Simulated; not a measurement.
# Na2Au: candidate structures, part 4 of 4

Aim: relax 2 candidate structures of Na2Au by the same steps and rank them by energy.

DFT PBE, scalar-relativistic, plane waves, PAW. The steps go on from the part before.

### Step 7. Second relaxation, mesh chosen anew (candidate B)

The input, input.yaml:

```yaml
crystal:
  lattice:
    - [5.1129497642, 0.0, 0.0]
    - [-2.5564748821, 4.4279443841, 0.0]
    - [0.0, 0.0, 2.9122077235]
  atoms:
    - { symbol: Na, position: [0.3333333333, 0.6666666667, 0.5] }
    - { symbol: Na, position: [0.6666666667, 0.3333333333, 0.5] }
    - { symbol: Au, position: [0.0, 0.0, 0.0] }
basis:
  ecutwfc: 420
kpoints:
  mp_grid: { grid: [12, 12, 16] }
hamiltonian:
  xc: pbe
scf:
  occupations: { method: gaussian, width: 0.1 }
output:
  forces: true
  stress: true
  eigenvalues: true
relax:
  adjacent_minimum: "off"
  f_tol: 0.01
  max_steps: 80
  cell: { stress_tol: 0.05 }
```

Run with:

```console
$ dft run input.yaml --threads 1 --pin off --max-ram 2560MiB --backend cpu --events-out ev --progress --plain --runs-dir out
```

What it wrote:

```text
Warning: RAYON_NUM_THREADS=1 ignored (pool sized by the plan → 1); use --threads N
Engine: dft, x86_64-unknown-linux-gnu
Pseudopotentials: kind: paw
Pseudopotential: Na, paw, valence charge 9, recommended cutoff 420 eV (normal), Na.paw
Pseudopotential: Au, paw, valence charge 19, recommended cutoff 420 eV (normal), Au.paw
Functional definition: PBE
  parameter kappa = 0.804
  parameter beta = 0.06672455060314922
  exchange = pbe_x(kappa = kappa, mu = beta*pi^2/3)
  correlation = pbe_c(beta = beta)
Crystal: 3 atoms, lattice volume = 65.932 Å³
Basis set: ecut = 420 eV, 1287 PW (Γ), exchange–correlation on 72×72×40 points (8 copies of the dense FFT grid, shifted against one another)
Bands: 23, of which v1, the nominal top of the filled ones, is band 19 counted from 1 (18 counted from 0)
Symmetry: 24 space group operations
Space group: P6/mmm (ITA 191), of the structure as read, at distance tolerance 4.0e-5 Å
k-points: 171 of 2304
Non-local potential: Na, projectors of the file, l = 0: 3, l = 1: 2, l = 2: 1
Non-local potential: Au, projectors of the file, l = 0: 3, l = 1: 2, l = 2: 2, l = 3: 1
PAW form: soft (Blöchl's): semilocal exchange-correlation on the pseudo side does not see the compensation charge
PAW one-centre angular grid: Na, 110 points (default); XC on 64 Gauss nodes
PAW one-centre angular grid: Au, 590 points (default); XC on 64 Gauss nodes
Initial density: superposition of atomic densities (neutral atoms: chi_scale 0, normalization atom), corrected by the library's trained network
Initial wavefunctions: pseudopotential atomic-orbital guess
Functional: x = pbe(κ = 0.804, μ = 0.2195149727645171), c = pbe(β = 0.06672455060314922)
SCF iter   1: F=—  HF=-16122.749591 eV  |F-HF|=—  |Δ(HF+E_count)|=         —  Δρ=2.67e-3  dr2=4.72e-3  ethr=1.77e-3  ⟨swp⟩=5.3  Hψ=15192  notcnv=0
preconditioner: auto → Kerker (q_TF=auto, 2.478 Å⁻¹)  [metal: Δε(μ)=0.026 eV  Ē_g=7.809 eV  σ=0.100 eV  W_gap=0.15  n_scr=14 (ndim 8)  ℏωp=16.5 eV  f_vac=0.000  D(μ)=0.68/eV (n_scr^D=0)]
SCF iter   2: F=—  HF=-16122.749618 eV  |F-HF|=—  |Δ(HF+E_count)|=   2.68e-5  Δρ=1.14e-3  dr2=6.73e-4  ethr=1.28e-5  ⟨swp⟩=2.0  Hψ=6378  notcnv=0
SCF iter   3: F=—  HF=-16122.749536 eV  |F-HF|=—  |Δ(HF+E_count)|=   8.18e-5  Δρ=3.74e-4  dr2=9.28e-5  ethr=1.82e-6  ⟨swp⟩=1.9  Hψ=4416  notcnv=0
SCF iter   4: F=—  HF=-16122.749556 eV  |F-HF|=—  |Δ(HF+E_count)|=   2.01e-5  Δρ=1.02e-4  dr2=6.15e-6  ethr=2.51e-7  ⟨swp⟩=2.0  Hψ=6684  notcnv=0  defer=5
SCF iter   5: F=—  HF=-16122.749559 eV  |F-HF|=—  |Δ(HF+E_count)|=   2.26e-6  Δρ=3.10e-5  dr2=6.82e-7  ethr=1.66e-8  ⟨swp⟩=2.0  Hψ=4954  notcnv=0  defer=5
SCF iter   6: F=-16122.749559 eV  HF=-16122.749559 eV  |F-HF|=3.16e-8  |Δ(HF+E_count)|=   6.58e-8  Δρ=9.04e-6  dr2=6.14e-8  ethr=2.70e-10  ⟨swp⟩=6.6  Hψ=16772  notcnv=0
SCF 1 converged in 6 iterations: F = -16122.749559 eV  dr2 = 6.14e-8
relax step   1: F+E_penalty+E_count = -16122.74955877 eV  Δ(F+E_penalty+E_count) = +0.000e0 eV  max|allowed force component| = 2.776e-17 eV/Å  Δτ_max = 0.0000 Å  P = +0.107 GPa  Ω = 65.932 Å³  (6 SCF iters, dr2 threshold 1.00e-7 eV, accepted)
Crystal: 3 atoms, lattice volume = 66.017 Å³
Initial density: handed on by an earlier stage of this run
Initial wavefunctions: those handed on with the density
iter 1 solved again at ethr=7.21e-7 eV; its pass at ethr=3.10e-3 eV (dr2=2.67e-4 eV) is discarded
SCF iter   1: F=—  HF=-16122.753132 eV  |F-HF|=—  |Δ(HF+E_count)|=         —  Δρ=8.05e-4  dr2=3.34e-4  ethr=7.21e-7  ⟨swp⟩=2.2  Hψ=22050  notcnv=0
preconditioner: auto → Kerker (q_TF=auto, 2.477 Å⁻¹)  [metal: Δε(μ)=0.039 eV  Ē_g=7.851 eV  σ=0.100 eV  W_gap=0.21  n_scr=14 (ndim 8)  ℏωp=16.5 eV  f_vac=0.000  D(μ)=0.76/eV (n_scr^D=6)]
SCF iter   2: F=—  HF=-16122.753080 eV  |F-HF|=—  |Δ(HF+E_count)|=   5.17e-5  Δρ=4.18e-4  dr2=7.49e-5  ethr=7.21e-7  ⟨swp⟩=1.5  Hψ=4103  notcnv=0
SCF iter   3: F=—  HF=-16122.753094 eV  |F-HF|=—  |Δ(HF+E_count)|=   1.37e-5  Δρ=8.69e-5  dr2=4.18e-6  ethr=2.02e-7  ⟨swp⟩=2.0  Hψ=4698  notcnv=0
SCF iter   4: F=—  HF=-16122.753095 eV  |F-HF|=—  |Δ(HF+E_count)|=   5.50e-7  Δρ=2.16e-5  dr2=3.44e-7  ethr=1.13e-8  ⟨swp⟩=2.0  Hψ=5006  notcnv=0
SCF iter   5: F=-16122.753095 eV  HF=-16122.753095 eV  |F-HF|=4.90e-9  |Δ(HF+E_count)|=   1.54e-7  Δρ=6.44e-6  dr2=4.07e-8  ethr=8.11e-10  ⟨swp⟩=4.9  Hψ=14050  notcnv=0
SCF 2 converged in 5 iterations: F = -16122.753095 eV  dr2 = 4.07e-8
relax step   2: F+E_penalty+E_count = -16122.75309485 eV  Δ(F+E_penalty+E_count) = -3.536e-3 eV  max|allowed force component| = 4.626e-17 eV/Å  Δτ_max = 0.0000 Å  P = +0.026 GPa  Ω = 66.017 Å³  energy of the carried Pulay correction = -1.162e-5 eV  (5 SCF iters, dr2 threshold 3.00e-7 eV, accepted)
Crystal: 3 atoms, lattice volume = 66.011 Å³
Basis set: ecut = 420 eV, 1263 PW (Γ), exchange–correlation on 72×72×40 points (8 copies of the dense FFT grid, shifted against one another)
iter 1 solved again at ethr=5.17e-7 eV; its pass at ethr=3.10e-3 eV (dr2=1.91e-4 eV) is discarded
SCF iter   1: F=—  HF=-16122.753984 eV  |F-HF|=—  |Δ(HF+E_count)|=         —  Δρ=6.50e-4  dr2=2.12e-4  ethr=5.17e-7  ⟨swp⟩=2.3  Hψ=21926  notcnv=0
preconditioner: auto → Kerker (q_TF=auto, 2.477 Å⁻¹)  [metal: Δε(μ)=0.028 eV  Ē_g=7.852 eV  σ=0.100 eV  W_gap=0.15  n_scr=14 (ndim 8)  ℏωp=16.5 eV  f_vac=0.000  D(μ)=0.82/eV (n_scr^D=6)]
SCF iter   2: F=—  HF=-16122.753977 eV  |F-HF|=—  |Δ(HF+E_count)|=   6.94e-6  Δρ=3.30e-4  dr2=4.89e-5  ethr=5.17e-7  ⟨swp⟩=1.1  Hψ=3964  notcnv=0
SCF iter   3: F=—  HF=-16122.753968 eV  |F-HF|=—  |Δ(HF+E_count)|=   9.10e-6  Δρ=6.15e-5  dr2=2.38e-6  ethr=1.32e-7  ⟨swp⟩=2.0  Hψ=4843  notcnv=0
SCF iter   4: F=-16122.753968 eV  HF=-16122.753968 eV  |F-HF|=7.91e-8  |Δ(HF+E_count)|=   2.51e-7  Δρ=1.79e-5  dr2=2.49e-7  ethr=8.11e-10  ⟨swp⟩=6.1  Hψ=15372  notcnv=0
SCF 3 converged in 4 iterations: F = -16122.753968 eV  dr2 = 2.49e-7
relax step   3: F+E_penalty+E_count = -16122.75396820 eV  Δ(F+E_penalty+E_count) = -8.733e-4 eV  max|allowed force component| = 2.776e-17 eV/Å  Δτ_max = 0.0000 Å  P = +0.037 GPa  Ω = 66.011 Å³  energy of the carried Pulay correction = -1.278e-5 eV  (4 SCF iters, dr2 threshold 3.00e-7 eV, accepted)
Crystal: 3 atoms, lattice volume = 66.110 Å³
iter 1 solved again at ethr=1.74e-6 eV; its pass at ethr=3.10e-3 eV (dr2=6.43e-4 eV) is discarded
SCF iter   1: F=—  HF=-16122.754291 eV  |F-HF|=—  |Δ(HF+E_count)|=         —  Δρ=7.03e-4  dr2=4.17e-4  ethr=1.74e-6  ⟨swp⟩=2.0  Hψ=18593  notcnv=0
preconditioner: auto → none  [metal: Δε(μ)=0.033 eV  Ē_g=7.850 eV  σ=0.100 eV  W_gap=0.18  n_scr=8 (ndim 8)  ℏωp=16.5 eV  f_vac=0.000  D(μ)=0.84/eV (n_scr^D=6)]
SCF iter   2: F=—  HF=-16122.754199 eV  |F-HF|=—  |Δ(HF+E_count)|=   9.25e-5  Δρ=2.12e-4  dr2=2.15e-5  ethr=1.13e-6  ⟨swp⟩=2.0  Hψ=4799  notcnv=0
SCF iter   3: F=—  HF=-16122.754231 eV  |F-HF|=—  |Δ(HF+E_count)|=   3.26e-5  Δρ=6.19e-5  dr2=1.88e-6  ethr=5.80e-8  ⟨swp⟩=2.3  Hψ=5852  notcnv=0
iter 4 did not close the SCF: its close was put off for the readings that it lacked (scf_convergence_deferred on its scf_iter line)
SCF iter   4: F=-16122.754231 eV  HF=-16122.754231 eV  |F-HF|=1.17e-8  |Δ(HF+E_count)|=   1.23e-7  Δρ=1.40e-5  dr2=7.47e-8  ethr=5.07e-9  ⟨swp⟩=2.0  Hψ=5030  notcnv=0
iter 5 did not close the SCF: its close was put off for the readings that it lacked (scf_convergence_deferred on its scf_iter line)
SCF iter   5: F=-16122.754231 eV  HF=-16122.754231 eV  |F-HF|=1.46e-11  |Δ(HF+E_count)|=   2.42e-8  Δρ=1.14e-6  dr2=6.11e-10  ethr=2.02e-10  ⟨swp⟩=2.1  Hψ=6142  notcnv=0
SCF iter   6: F=-16122.754231 eV  HF=-16122.754231 eV  |F-HF|=3.64e-12  |Δ(HF+E_count)|=  1.82e-10  Δρ=1.63e-7  dr2=9.08e-12  ethr=1.65e-12  ⟨swp⟩=1.0  Hψ=11569  notcnv=0
SCF 4 converged in 6 iterations: F = -16122.754231 eV  dr2 = 9.08e-12
relax step   4: F+E_penalty+E_count = -16122.75423146 eV  Δ(F+E_penalty+E_count) = -2.633e-4 eV  max|allowed force component| = 1.110e-16 eV/Å  Δτ_max = 0.0000 Å  P = +0.016 GPa  Ω = 66.110 Å³  energy of the carried Pulay correction = -2.440e-5 eV  (6 SCF iters, dr2 threshold 9.23e-8 eV, accepted)
Crystal: 3 atoms, lattice volume = 66.218 Å³
iter 1 solved again at ethr=1.41e-6 eV; its pass at ethr=3.10e-3 eV (dr2=5.23e-4 eV) is discarded
SCF iter   1: F=—  HF=-16122.754323 eV  |F-HF|=—  |Δ(HF+E_count)|=         —  Δρ=6.45e-4  dr2=3.70e-4  ethr=1.41e-6  ⟨swp⟩=2.0  Hψ=18525  notcnv=0
preconditioner: auto → none  [metal: Δε(μ)=0.009 eV  Ē_g=7.838 eV  σ=0.100 eV  W_gap=0.05  n_scr=8 (ndim 8)  ℏωp=16.5 eV  f_vac=0.000  D(μ)=0.84/eV (n_scr^D=6)]
SCF iter   2: F=—  HF=-16122.754243 eV  |F-HF|=—  |Δ(HF+E_count)|=   8.07e-5  Δρ=1.89e-4  dr2=1.80e-5  ethr=1.00e-6  ⟨swp⟩=2.0  Hψ=4803  notcnv=0
SCF iter   3: F=—  HF=-16122.754279 eV  |F-HF|=—  |Δ(HF+E_count)|=   3.62e-5  Δρ=5.50e-5  dr2=1.55e-6  ethr=4.86e-8  ⟨swp⟩=2.3  Hψ=5949  notcnv=0
SCF iter   4: F=—  HF=-16122.754276 eV  |F-HF|=—  |Δ(HF+E_count)|=   3.08e-6  Δρ=1.27e-5  dr2=5.78e-8  ethr=4.20e-9  ⟨swp⟩=2.0  Hψ=4824  notcnv=0
iter 5 did not close the SCF: its close was put off for the readings that it lacked (scf_convergence_deferred on its scf_iter line)
SCF iter   5: F=-16122.754276 eV  HF=-16122.754276 eV  |F-HF|=5.46e-11  |Δ(HF+E_count)|=   1.71e-8  Δρ=1.13e-6  dr2=5.21e-10  ethr=1.56e-10  ⟨swp⟩=2.2  Hψ=6480  notcnv=0
SCF iter   6: F=-16122.754276 eV  HF=-16122.754276 eV  |F-HF|=5.46e-12  |Δ(HF+E_count)|=  9.28e-11  Δρ=1.83e-7  dr2=1.02e-11  ethr=1.41e-12  ⟨swp⟩=1.1  Hψ=11626  notcnv=0
SCF 5 converged in 6 iterations: F = -16122.754276 eV  dr2 = 1.02e-11
relax step   5: F+E_penalty+E_count = -16122.75427578 eV  Δ(F+E_penalty+E_count) = -4.432e-5 eV  max|allowed force component| = 4.009e-17 eV/Å  Δτ_max = 0.0000 Å  P = -0.008 GPa  Ω = 66.218 Å³  energy of the carried Pulay correction = -3.670e-5 eV  (6 SCF iters, dr2 threshold 1.41e-8 eV, accepted)
Initial wavefunctions: pseudopotential atomic-orbital guess (no wavefunctions were taken with the density)
iter 1 solved again at ethr=1.75e-8 eV; its pass at ethr=3.10e-3 eV (dr2=6.47e-6 eV) is discarded
SCF iter   1: F=—  HF=-16122.753830 eV  |F-HF|=—  |Δ(HF+E_count)|=         —  Δρ=2.33e-4  dr2=8.57e-7  ethr=1.75e-8  ⟨swp⟩=3.9  Hψ=25124  notcnv=0
preconditioner: auto → none  [metal: Δε(μ)=0.010 eV  Ē_g=7.826 eV  σ=0.100 eV  W_gap=0.06  n_scr=8 (ndim 8)  ℏωp=16.5 eV  f_vac=0.000  D(μ)=0.84/eV (n_scr^D=6)]
SCF iter   2: F=—  HF=-16122.754191 eV  |F-HF|=—  |Δ(HF+E_count)|=   3.61e-4  Δρ=1.16e-4  dr2=1.98e-7  ethr=2.32e-9  ⟨swp⟩=2.0  Hψ=5838  notcnv=0
SCF iter   3: F=—  HF=-16122.754293 eV  |F-HF|=—  |Δ(HF+E_count)|=   1.02e-4  Δρ=5.67e-6  dr2=3.37e-9  ethr=5.36e-10  ⟨swp⟩=2.0  Hψ=6380  notcnv=0
SCF iter   4: F=—  HF=-16122.754293 eV  |F-HF|=—  |Δ(HF+E_count)|=   2.20e-7  Δρ=9.52e-7  dr2=3.15e-10  ethr=9.10e-12  ⟨swp⟩=2.0  Hψ=6382  notcnv=0
iter 5 did not close the SCF: its close was put off for the readings that it lacked (scf_convergence_deferred on its scf_iter line)
SCF iter   5: F=-16122.754293 eV  HF=-16122.754293 eV  |F-HF|=3.27e-11  |Δ(HF+E_count)|=   1.06e-9  Δρ=1.37e-7  dr2=6.21e-12  ethr=1.00e-12  ⟨swp⟩=2.0  Hψ=6245  notcnv=0
SCF iter   6: F=-16122.754293 eV  HF=-16122.754293 eV  |F-HF|=5.46e-12  |Δ(HF+E_count)|=  4.18e-11  Δρ=2.57e-8  dr2=4.51e-13  ethr=1.00e-12  ⟨swp⟩=4.0  Hψ=15983  notcnv=0
SCF 6 converged in 6 iterations: F = -16122.754293 eV  dr2 = 4.51e-13
relax step   6: F+E_penalty+E_count = -16122.75429307 eV  Δ(F+E_penalty+E_count) = -1.729e-5 eV  max|allowed force component| = 3.701e-17 eV/Å  Δτ_max = 0.0000 Å  P = -0.008 GPa  Ω = 66.218 Å³  stress off target by 1.64e-2 GPa  SCF on the basis re-selected at this cell (its energy is not comparable with the rows above)  (6 SCF iters)
basis re-selected at this cell: Δ(F+E_penalty+E_count) = -1.729e-5 eV, ΔP = -0.001 GPa vs the last step (what re-selecting the basis moved, of the pressure what is left beyond the Pulay correction that the steps carried, after the strain that the cell walked since its last selection, with what the two solves' SCF thresholds leave and, on support functions, any second-order correction that the steps lacked; it is no measure of the basis error at this ecutwfc). This SCF's stress stands 1.64e-2 GPa from its target on what of the cell is left free (relax.cell.stress_tol is 5.00e-2 GPa) and its largest allowed force component is 3.70e-17 eV/Å (relax.f_tol is 1.00e-2 eV/Å): within both
SCF converged after 6 iterations
Free energy (F): -16122.754293 eV
Harris-Foulkes:  -16122.754293 eV  (|F-HF|=5.46e-12)
Internal energy: -16122.750083 eV  (E = F + TS)
E sigma→0 (E₀):  -16122.752188 eV
Entropy (-TS):   -0.004210 eV (-1.403 meV/atom)
Fermi energy:    7.950146 eV
--- Per-component energies (eV) ---
  E_band       = -812.591613
  E_kinetic    = 846.637539
  E_local      = -5099.993013  (includes V_loc(G=0)·N_el)
  E_nonlocal   = 303.263833
  E_hartree    = 1977.101349
  E_xc         = -306.174783
  E_vxc        = -375.535776  (∫ρ·V_xc dr)
  E_paw        = -10232.547775  (= ΣΔE_a)
  E_vpaw       = -441.168249  (= ΣTr[D̂ρ^β])
  E_aug_tail   = 0.001323  (compensation charges beyond the density's cutoff)
  E_ewald      = -3611.038557
  E_smearing   = -0.004210  (= −TS)
  E_closure    = -0.000000  (closes the sum)
  Σ components = -16122.754293   (vs F -16122.754293, Δ=0.00e0)
--- Forces (eV/Å), atoms counted from 1 ---
  atom   1  Na     0.00000000     0.00000000     0.00000000
  atom   2  Na     0.00000000    -0.00000000     0.00000000
  atom   3  Au     0.00000000    -0.00000000     0.00000000
  max |Σ_I F_I| component: 4.47e-30 eV/Å
--- Stress (GPa, compression-positive) ---
       -0.004157       0.000000       0.000000
       -0.000000      -0.004157       0.000000
        0.000000       0.000000      -0.016373
  P = ⅓ Tr σ = -0.0082 GPa (-0.082 kbar)
--- Band table (eV; the first three rows and the last of 171) ---
  k-point 0: bands = ["-97.3791", "-48.8060", "-48.8060", "-48.7571", "-44.9036", "-44.8806", "-16.8766", "-16.8766", "-16.7692", "-16.7530", "-16.7530", "-16.7434", "1.7809", "3.1421", "3.8623", "3.8623", "4.8952", "4.8952", "9.8332", "9.8332", "11.4487", "12.3572", "12.3572"]
  k-point 1: bands = ["-97.3791", "-48.8057", "-48.8057", "-48.7600", "-44.9031", "-44.8802", "-16.8757", "-16.8757", "-16.7756", "-16.7524", "-16.7524", "-16.7491", "1.8761", "3.1907", "3.8736", "3.8736", "4.8226", "4.8226", "9.9544", "9.9544", "11.4982", "12.3986", "12.3986"]
  k-point 2: bands = ["-97.3788", "-48.8050", "-48.8050", "-48.7684", "-44.9018", "-44.8789", "-16.8732", "-16.8732", "-16.7939", "-16.7653", "-16.7507", "-16.7507", "2.1546", "3.3365", "3.9061", "3.9061", "4.6294", "4.6294", "10.2943", "10.2943", "11.6481", "12.5237", "12.5237"]
  k-point 170: bands = ["-97.3768", "-48.8337", "-48.7996", "-48.7996", "-44.8799", "-44.8799", "-16.9136", "-16.9136", "-16.8702", "-16.7959", "-16.7959", "-16.7207", "3.4145", "3.4145", "4.2373", "4.2373", "4.6370", "8.7844", "8.8635", "9.7449", "9.7449", "12.7007", "12.7007"]
--- Relaxed structure (5 steps of the walk, 5 accepted, 1 SCFs on fresh bases) ---
  F+E_penalty+E_count = -16122.75429307 eV   max|allowed force component| = 3.701e-17 eV/Å   (the final SCF, on the basis selected at the relaxed cell)
  cell:  # Å, volume = 66.2179 Å³
    - [5.064904269103776, -6.093778663722595e-35, 0.0]
    - [-2.532452134551888, 4.386335764780125, 0.0]
    - [0.0, 0.0, 2.980589367202874]
  atoms:
    - { symbol: Na, position: [0.33333333333333326, 0.6666666666666665, 0.5] }
    - { symbol: Na, position: [0.6666666666666665, 0.33333333333333326, 0.5] }
    - { symbol: Au, position: [6.104231460086105e-35, -1.8122874646879593e-35, 0.0] }
```

Wall time 61 s (1 thread of Intel Xeon Platinum 8375C at 2.90GHz (Ice Lake), shared host); peak memory 0.54 GiB.

Relaxation path:

```csv
step,E - E(step 1) (eV/cell),largest force component (eV/Å),pressure (GPa),volume (Å³)
1,0.0000,0.0000,0.11,65.93
2,-0.0035,0.0000,0.03,66.02
3,-0.0044,0.0000,0.04,66.01
4,-0.0047,0.0000,0.02,66.11
5,-0.0047,0.0000,-0.01,66.22
6,-0.0047,0.0000,-0.01,66.22
```

Step 1 is the start. Step 6 repeats the geometry before it on a plane-wave basis chosen anew for that cell, so its energy need not be comparable with the rows above.

|  | before | after | change |
| --- | --- | --- | --- |
| a (Å) | 5.113 | 5.065 | -0.9 % |
| b (Å) | 5.113 | 5.065 | -0.9 % |
| c (Å) | 2.912 | 2.981 | +2.3 % |
| volume (Å³/atom) | 21.98 | 22.07 | +0.4 % |
| shortest distance (Å) | 2.912 | 2.924 | +0.4 % |
| space group (0.01 Å) | P6/mmm | P6/mmm | same |

The run keeps the 24 symmetry operations of the start, so it could not have lowered the symmetry.

### Step 8. What came out

The summary covers parts 1 to 4.

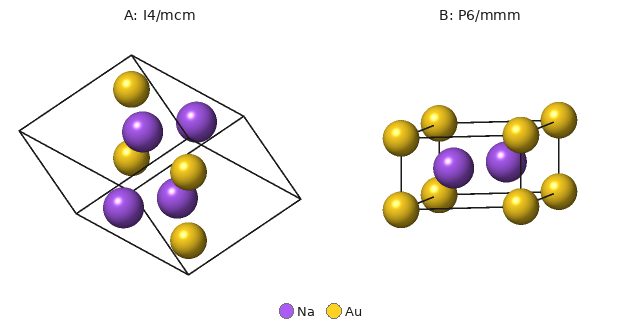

The relaxed structures, one cell each, at one scale.

Formation energies count from the elements, computed with the same settings in runs not shown here.

```
candidate                                                  start  space group at the end  atoms  volume (Å³/atom)  energy above the lowest (meV/atom)  gap on the mesh (eV)  formation energy (eV/atom)
        A  structure reported for this formula (I4/mcm, No. 140)                  I4/mcm      6             25.77                                 0.0                  0.00                      -0.285
        B                            AlB2 type (P6/mmm, No. 191)                  P6/mmm      3             22.07                                86.6                  0.00                      -0.198
```

In words: A (I4/mcm) is lowest, 87 meV/atom under B. The ranking holds among these candidates alone. With -0.28 eV/atom the lowest lies under the elements, which doesn't yet make it stable against other compounds of them. Spin-orbit coupling is left out for Au.
